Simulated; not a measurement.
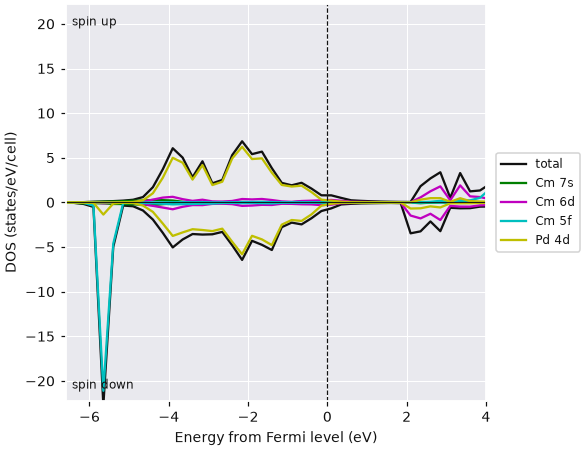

Write a caption that states what the plot shows.

Density of states of CmPd3, space group Pm-3m (No. 221), 4 atoms in the cell, a database entry, rescaled. Method: DFT with PBE, PAW plane waves, Ueff = 6 eV on Cm f, spin-polarised, 5×5×5 k mesh. Energies are counted from the Fermi level. The partial curves are projected on Löwdin-orthogonalised atomic shells. Spin-down states are drawn negative.

It is a metal. The density of states at the Fermi level isn't well fixed here: it changes fast, and within 0.3 eV it runs from 0.88 to 2.7 per eV and cell. By projected weight, the states within 0.3 eV of the Fermi level are Cm 6d (40 %), Pd 4d (35 %) and Cm 7s (20 %). The two spin channels differ: the cell has a net moment of 7.1 μB, with spin down in the majority. Over the range shown, the centre of the Pd 4d weight lies 2.3 eV below the Fermi level, and the shell is essentially full. The centres of the two spins are 0.0 eV apart (the exchange splitting).

The run may have settled in a state above the lowest, so this need not be the ground state. The cell is at 7 GPa in this functional. Spin-orbit coupling is left out, which matters for Cm.

Run time: the run behind this (4 atoms in its input) took 61 s (wall time) on one thread (processor not recorded). The program was a development build.
